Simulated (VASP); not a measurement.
# Electron bands of Fe by spin

Iron-alpha (Fe) (space group Im3̄m, No. 229), a = 2.802 Å. Computed with PBE in VASP (10 × 10 × 10 k-points). The cell of 1 atom carries a moment of 2.13 μB. Zero is the Fermi level, the same for both spins.

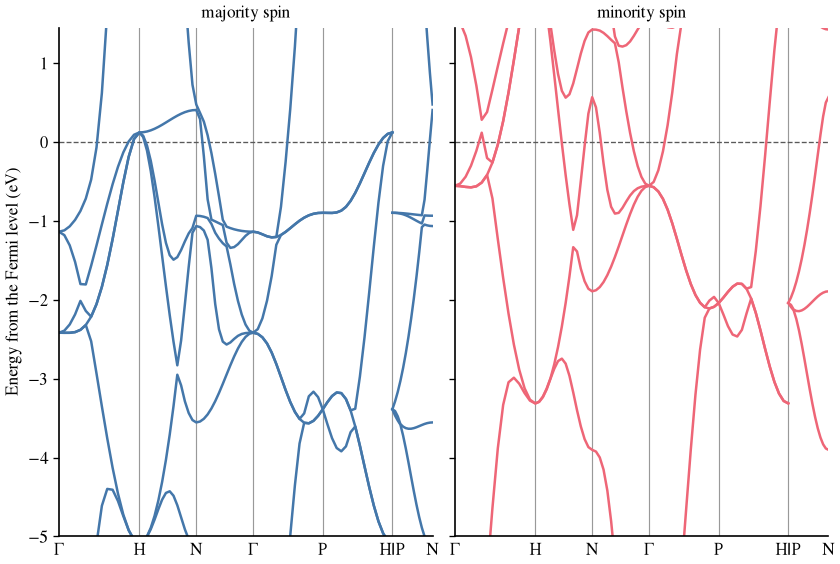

Four majority bands cross the Fermi level. Two minority bands cross the Fermi level. The bands are those of this one magnetic state; whether another order of the moments lies lower isn't tested here.

Cost of the run (VASP, SCF and bands, PBE+D3(BJ), spin-polarised, Fe, 1 atom, k-mesh 10×10×10, cutoff 400 eV): 5.6 s of wall time on 4 MPI ranks of AMD EPYC 9R45 (Zen 5), shared host.
